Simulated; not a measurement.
## Run report: C₂H₈F₂N₂Si, molecular dynamics (part 1 of 2)

System: C₂H₈F₂N₂Si, SMILES CN[Si](F)(F)NC.
Method: RKS r2SCAN-d3bj/def2-SVP.

The geometry comes from this level: PBE0-D4/def2-TZVP. Figures and captions count atoms from 1; the log counts them from 0 in places.

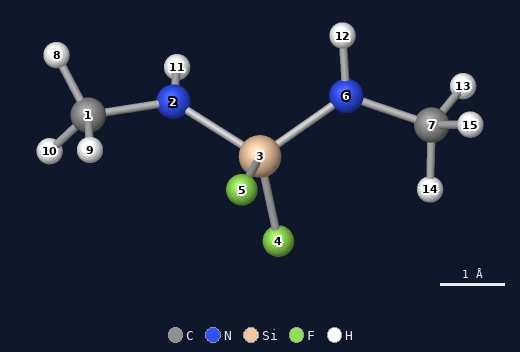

Figure 1. The starting structure (ball-and-stick view, seen at a tilt; atoms are numbered from 1 in the order of the input). Bond lengths as drawn: C–H 1.09 to 1.10 Å, C–N 1.45 Å, F–Si 1.59 Å, H–N 1.01 Å and N–Si 1.68 Å.

Key numbers:

```tsv
quantity	value
outcome	finished
mean temperature over the second half	273 K
trajectory	20 steps, 40 fs
ensemble	nve
temperature in the input	500 K
time step	2 fs
potential energy (last step)	−18483.7283 eV
mean-field energy (last step)	−18483.6361 eV
dispersion energy (last step)	−0.0923 eV
SCF solution under orbital rotations (last step)	stable
largest force (length of the vector) (last step)	2.161 eV/Å
dipole moment (last step)	3.21 D
hardware	4 threads of Intel Xeon, 31 GiB of memory available, shared host
wall time	33 s (CPU time 2 min)
peak memory	0.26 GiB
```

Notes:

The program warns: the dispersion correction has no parameters fitted for this combination and takes those fitted for r2SCAN with other terms. So short a trajectory is not equilibrated.

Input:
```yaml
crystal:
  periodic: [false, false, false]
  atoms:
    - {symbol: C, position_ang: [-2.184625, 1.464719, 0.755510]}
    - {symbol: N, position_ang: [-0.807659, 1.095318, 0.493638]}
    - {symbol: Si, position_ang: [-0.272157, -0.250703, -0.364642]}
    - {symbol: F, position_ang: [-0.171948, -0.094986, -1.948150]}
    - {symbol: F, position_ang: [-1.409854, -1.353452, -0.187536]}
    - {symbol: N, position_ang: [1.274888, -0.673331, 0.148372]}
    - {symbol: C, position_ang: [2.279372, -1.381990, -0.619662]}
    - {symbol: H, position_ang: [-2.306879, 1.821837, 1.782184]}
    - {symbol: H, position_ang: [-2.824563, 0.590323, 0.635184]}
    - {symbol: H, position_ang: [-2.549669, 2.242741, 0.076052]}
    - {symbol: H, position_ang: [-0.148083, 1.843334, 0.634228]}
    - {symbol: H, position_ang: [1.450413, -0.659536, 1.140003]}
    - {symbol: H, position_ang: [3.270517, -0.944803, -0.467860]}
    - {symbol: H, position_ang: [2.046735, -1.303677, -1.681879]}
    - {symbol: H, position_ang: [2.331615, -2.446497, -0.366039]}
basis:
  gaussian: {orbitals: def2-SVP}
hamiltonian: {xc: {name: r2SCAN}, dispersion: d3bj}
md: {timestep: 2 fs, n_steps: 20, ensemble: nve, temperature: 500, initial_velocities: maxwell_boltzmann, seed: 336}
```

Command:
```bash
dft run in.yaml --threads 4 --pin off --events-out ev --progress --plain --max-ram 11315MiB
```

Log:
```
Warning: the engine holds no damping parameters fitted to this dispersion correction and functional, so the run takes those fitted to r2scan beside the three-body term, which d3bj leaves out (hamiltonian.dispersion, under Limitations)
Functional definition: r2SCAN
  name "r2SCAN"
  cite "Furness, Kaplan, Ning, Perdew & Sun, J. Phys. Chem. Lett. 11, 8208 (2020) doi:10.1021/acs.jpclett.0c02405"
  cite "Furness, Kaplan, Ning, Perdew & Sun, J. Phys. Chem. Lett. 11, 9248 (2020) doi:10.1021/acs.jpclett.0c03077"
  parent r2scan
  parameter k0 = 0.174
  parameter k1 = 0.065
  parameter a1 = 4.9479
  exchange = r2scan_x(k0 = k0, k1 = k1, a1 = a1)
  correlation = r2scan_c
1616 factors; their error is unknown
mean field evaluation 1: about -18470.2627 eV, gradient 8.3e1 eV
mean field evaluation 2: about -18456.1205 eV, gradient 1.1e2 eV
mean field evaluation 4: about -18484.1663 eV, gradient 5.3e0 eV
mean field evaluation 8: about -18484.2229 eV, gradient 8.6e-2 eV
mean field evaluation 16: about -18484.1212 eV, gradient 5.8e-5 eV
mean field -18484.12120776 eV, -679.2789253979 hartree, gradient 8.2e-6 eV, S^2 0.000000; 0 other end points of the search recorded, 0 dependent functions left out
the calculation of the forces begins
reference -18484.12121940 eV, -679.2789258256 hartree; 33, 33 occupied and 109, 109 virtual orbitals, 1616 factors
md step     0: t =     0.00 fs  T =   500.0 K  F+E_penalty+E_count = -18484.21292811 eV  E_kin = 0.840190 eV  conserved = -18483.37273812 eV  (28 SCF iters)
these checks for a lower state are left out or cut short: starts, cluster_reference, orbital_swaps, neighbouring_geometries, increment
1616 factors; their error is unknown
mean field -18483.89587612 eV, -679.2706446126 hartree, gradient 1.6e-5 eV, S^2 0.000000; 0 other end points of the search recorded, 0 dependent functions left out
[... from here on the field's lines of each further geometry are left out, up to the last ...]
md step     1: t =     2.00 fs  T =   396.4 K  F+E_penalty+E_count = -18483.98758507 eV  E_kin = 0.666061 eV  conserved = -18483.32152380 eV  (29 SCF iters, 3 dispersion substeps)
md step     2: t =     4.00 fs  T =   302.6 K  F+E_penalty+E_count = -18483.84063764 eV  E_kin = 0.508537 eV  conserved = -18483.33210090 eV  (29 SCF iters, 3 dispersion substeps)
md step     3: t =     6.00 fs  T =   248.4 K  F+E_penalty+E_count = -18483.75178676 eV  E_kin = 0.417332 eV  conserved = -18483.33445474 eV  (29 SCF iters, 3 dispersion substeps)
md step     4: t =     8.00 fs  T =   230.2 K  F+E_penalty+E_count = -18483.69629519 eV  E_kin = 0.386746 eV  conserved = -18483.30954915 eV  (29 SCF iters, 3 dispersion substeps)
md step     5: t =    10.00 fs  T =   343.2 K  F+E_penalty+E_count = -18483.93222247 eV  E_kin = 0.576624 eV  conserved = -18483.35559896 eV  (29 SCF iters, 3 dispersion substeps)
md step     6: t =    12.00 fs  T =   366.1 K  F+E_penalty+E_count = -18483.95016307 eV  E_kin = 0.615270 eV  conserved = -18483.33489335 eV  (29 SCF iters, 3 dispersion substeps)
md step     7: t =    14.00 fs  T =   336.7 K  F+E_penalty+E_count = -18483.90126114 eV  E_kin = 0.565822 eV  conserved = -18483.33543917 eV  (29 SCF iters, 3 dispersion substeps)
md step     8: t =    16.00 fs  T =   314.7 K  F+E_penalty+E_count = -18483.86988837 eV  E_kin = 0.528864 eV  conserved = -18483.34102394 eV  (29 SCF iters, 3 dispersion substeps)
md step     9: t =    18.00 fs  T =   250.8 K  F+E_penalty+E_count = -18483.74476614 eV  E_kin = 0.421497 eV  conserved = -18483.32326899 eV  (30 SCF iters, 3 dispersion substeps)
md step    10: t =    20.00 fs  T =   259.2 K  F+E_penalty+E_count = -18483.77196527 eV  E_kin = 0.435532 eV  conserved = -18483.33643314 eV  (29 SCF iters, 3 dispersion substeps)
md step    11: t =    22.00 fs  T =   267.7 K  F+E_penalty+E_count = -18483.79231655 eV  E_kin = 0.449788 eV  conserved = -18483.34252838 eV  (29 SCF iters, 3 dispersion substeps)
md step    12: t =    24.00 fs  T =   232.2 K  F+E_penalty+E_count = -18483.71408348 eV  E_kin = 0.390243 eV  conserved = -18483.32384006 eV  (29 SCF iters, 3 dispersion substeps)
md step    13: t =    26.00 fs  T =   251.1 K  F+E_penalty+E_count = -18483.76142990 eV  E_kin = 0.421903 eV  conserved = -18483.33952739 eV  (29 SCF iters, 3 dispersion substeps)
md step    14: t =    28.00 fs  T =   250.4 K  F+E_penalty+E_count = -18483.74939185 eV  E_kin = 0.420798 eV  conserved = -18483.32859412 eV  (29 SCF iters, 3 dispersion substeps)
md step    15: t =    30.00 fs  T =   295.6 K  F+E_penalty+E_count = -18483.82781236 eV  E_kin = 0.496804 eV  conserved = -18483.33100867 eV  (29 SCF iters, 3 dispersion substeps)
md step    16: t =    32.00 fs  T =   340.6 K  F+E_penalty+E_count = -18483.91940228 eV  E_kin = 0.572382 eV  conserved = -18483.34702019 eV  (29 SCF iters, 3 dispersion substeps)
md step    17: t =    34.00 fs  T =   314.9 K  F+E_penalty+E_count = -18483.86128829 eV  E_kin = 0.529068 eV  conserved = -18483.33221994 eV  (29 SCF iters, 3 dispersion substeps)
md step    18: t =    36.00 fs  T =   287.5 K  F+E_penalty+E_count = -18483.81719523 eV  E_kin = 0.483188 eV  conserved = -18483.33400723 eV  (29 SCF iters, 3 dispersion substeps)
md step    19: t =    38.00 fs  T =   252.5 K  F+E_penalty+E_count = -18483.75910796 eV  E_kin = 0.424306 eV  conserved = -18483.33480156 eV  (30 SCF iters, 3 dispersion substeps)
the calculation of the forces begins
reference -18483.63607152 eV, -679.2610969697 hartree; 33, 33 occupied and 109, 109 virtual orbitals, 1616 factors
1616 factors; their error is unknown
mean field evaluation 192: about -18483.6361 eV, gradient 2.8e-2 eV
mean field -18483.63606014 eV, -679.2610965515 hartree, gradient 2.8e-5 eV, S^2 0.000000; 1 other end points of the search recorded, 0 dependent functions left out
the calculation of the forces begins
reference -18483.63607152 eV, -679.2610969697 hartree; 33, 33 occupied and 109, 109 virtual orbitals, 1616 factors
md step    20: t =    40.00 fs  T =   246.6 K  F+E_penalty+E_count = -18483.72831249 eV  E_kin = 0.414353 eV  conserved = -18483.31395914 eV  (29 SCF iters, 3 dispersion substeps)
```

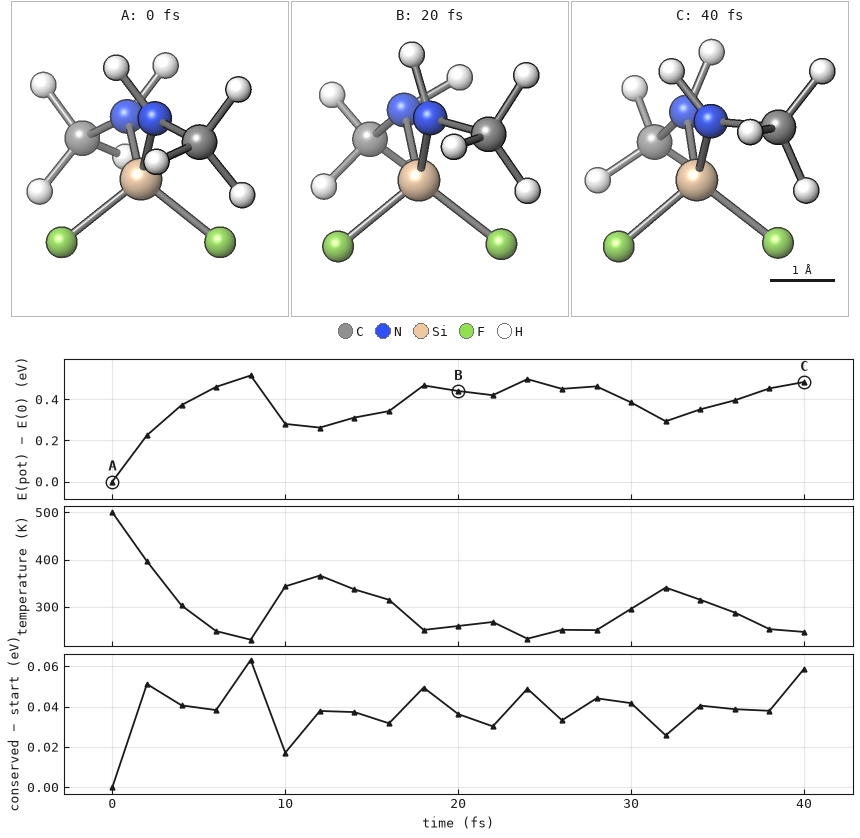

Figure 2. Frames of the molecular dynamics (ball-and-stick, seen at an oblique angle) above the curves, on which the letters mark them. The trajectory kept here has 21 frames over 40 fs. The temperature starts at 500 K, ranges from 230 to 500 K and averages 273 K over the second half. The potential energy ends 0.485 eV above its first value. The conserved quantity stays within 0.063 eV. After an unweighted best fit of the last frame on the first, the root-mean-square displacement is 0.32 Å, and H8 has moved furthest (0.52 Å).

```
Total energy: -18483.72832387 eV, -679.2644871811 hartree
Atom 0 at    -2.152794     1.373952     1.042929 Å, force     0.926361     0.406087    -0.977558 eV/Å
Atom 1 at    -0.860302     1.181934     0.356394 Å, force    -0.510699    -0.687077    -0.498038 eV/Å
Atom 2 at    -0.269282    -0.190464    -0.445080 Å, force    -0.622719    -0.039442     0.790691 eV/Å
Atom 3 at    -0.121227    -0.178959    -2.053817 Å, force     0.108721     0.141091    -0.099930 eV/Å
Atom 4 at    -1.351558    -1.376860    -0.228920 Å, force    -0.264410    -0.072956    -0.018860 eV/Å
Atom 5 at     1.248850    -0.533514     0.193108 Å, force     1.397632    -0.341696    -0.393806 eV/Å
Atom 6 at     2.148394    -1.477132    -0.492222 Å, force    -0.106812     1.685392     0.456610 eV/Å
Atom 7 at    -1.963616     1.382678     2.154016 Å, force    -0.746630    -0.048478    -0.724147 eV/Å
Atom 8 at    -2.746116     0.520868     0.658224 Å, force    -0.201897     0.170608     0.833604 eV/Å
Atom 9 at    -2.674611     2.310313     0.671980 Å, force     0.435800    -0.637821     0.636174 eV/Å
Atom 10 at    -0.094233     1.813855     0.467355 Å, force     0.169781     1.099217     0.546989 eV/Å
Atom 11 at     1.608366    -0.341821     1.136185 Å, force    -0.797082     0.104326    -0.526111 eV/Å
Atom 12 at     3.136848    -1.330701    -0.121119 Å, force     1.212309    -0.013526     0.662628 eV/Å
Atom 13 at     2.284012    -1.329688    -1.550895 Å, force    -0.554814     0.338396    -0.898404 eV/Å
Atom 14 at     1.859358    -2.467547    -0.308992 Å, force    -0.445540    -2.104122     0.210158 eV/Å
Dipole moment:     0.362703     0.286631     0.482434 e Å
```

Trajectory as extended XYZ (Å, eV, eV/Å), 14 of the 21 frames kept, from step=0 to step=20:
```
15
Properties=species:S:1:pos:R:3:forces:R:3 step=0 time_fs=0.0 energy=-18484.21293 temperature=500.0
C    -2.1846    1.4647    0.7555    0.2511  -0.0410  -0.0235
N    -0.8077    1.0953    0.4936   -0.2397   0.0295   0.1305
Si   -0.2722   -0.2507   -0.3646    0.4215   0.3849   0.5716
F    -0.1719   -0.0950   -1.9482    0.1080   0.0862  -1.1059
F    -1.4099   -1.3535   -0.1875   -0.8231  -0.7390   0.1364
N     1.2749   -0.6733    0.1484    0.2205  -0.0470  -0.1570
C     2.2794   -1.3820   -0.6197   -0.1524   0.1309   0.1579
H    -2.3069    1.8218    1.7822   -0.0856   0.1182   0.3023
H    -2.8246    0.5903    0.6352   -0.1802  -0.2645  -0.0403
H    -2.5497    2.2427    0.0761   -0.1585   0.2481  -0.1855
H    -0.1481    1.8433    0.6342    0.2617   0.2891   0.0698
H     1.4504   -0.6595    1.1400    0.0762   0.0192   0.3883
H     3.2705   -0.9448   -0.4679    0.3209   0.0971   0.0169
H     2.0467   -1.3037   -1.6819   -0.0792   0.0277  -0.3114
H     2.3316   -2.4465   -0.3660    0.0588  -0.3394   0.0498
15
Properties=species:S:1:pos:R:3:forces:R:3 step=2 time_fs=4.0 energy=-18483.84064 temperature=302.6
C    -2.1706    1.4610    0.7825   -0.2589  -1.0493   0.0326
N    -0.7929    1.0750    0.4509   -0.9837   3.0200   1.9040
Si   -0.2801   -0.2295   -0.3750    1.0527  -1.7408   0.1927
F    -0.1689   -0.1050   -1.9536    0.1776   0.1152  -1.3069
F    -1.4059   -1.3613   -0.1901   -0.5411  -0.4619   0.0582
N     1.2797   -0.6342    0.1732    0.1050  -0.4149  -0.3464
C     2.2577   -1.3853   -0.6278    0.5879  -1.2332   1.1002
H    -2.3910    1.7490    1.8173    0.7994   0.2957   0.4365
H    -2.8056    0.5561    0.7188    0.1006   0.1509  -0.5285
H    -2.6034    2.2504    0.1605    0.0380   0.1376  -0.4201
H    -0.0741    1.7798    0.6794   -0.5460  -0.3917  -0.1448
H     1.4304   -0.7598    1.1826   -0.1379   0.1735  -0.5498
H     3.2728   -1.0013   -0.3173   -0.4734  -0.1635  -0.9873
H     2.0485   -1.3660   -1.7471    0.3164   0.2796   1.3179
H     2.3017   -2.4957   -0.2807   -0.2365   1.2827  -0.7584
15
Properties=species:S:1:pos:R:3:forces:R:3 step=3 time_fs=6.0 energy=-18483.75179 temperature=248.4
C    -2.1636    1.4529    0.7952   -0.9979   0.1632   0.5589
N    -0.7884    1.0762    0.4365   -2.3419   2.4574   1.8720
Si   -0.2821   -0.2217   -0.3796    1.1644  -2.4590   0.0068
F    -0.1669   -0.1097   -1.9602    0.1855   0.1154  -1.2162
F    -1.4057   -1.3668   -0.1911   -0.3589  -0.2650   0.0161
N     1.2824   -0.6161    0.1836    0.0178  -0.5615  -0.4610
C     2.2491   -1.3928   -0.6279    0.5512  -0.2187   2.2528
H    -2.3973    1.7351    1.8829    1.1234  -0.0351  -0.9823
H    -2.7933    0.5430    0.7339    0.0983   0.2026  -0.5508
H    -2.6376    2.2786    0.1666    0.6333  -0.8462   0.3920
H    -0.0705    1.7206    0.6932    0.4604   0.7273   0.2583
H     1.4161   -0.8024    1.1903   -0.1973   0.2797  -0.6939
H     3.2519   -1.0379   -0.2904   -0.0779   0.0593  -1.0218
H     2.0672   -1.3841   -1.7060    0.0321   0.4161  -0.0313
H     2.2753   -2.4482   -0.2779   -0.2924  -0.0354  -0.3996
```
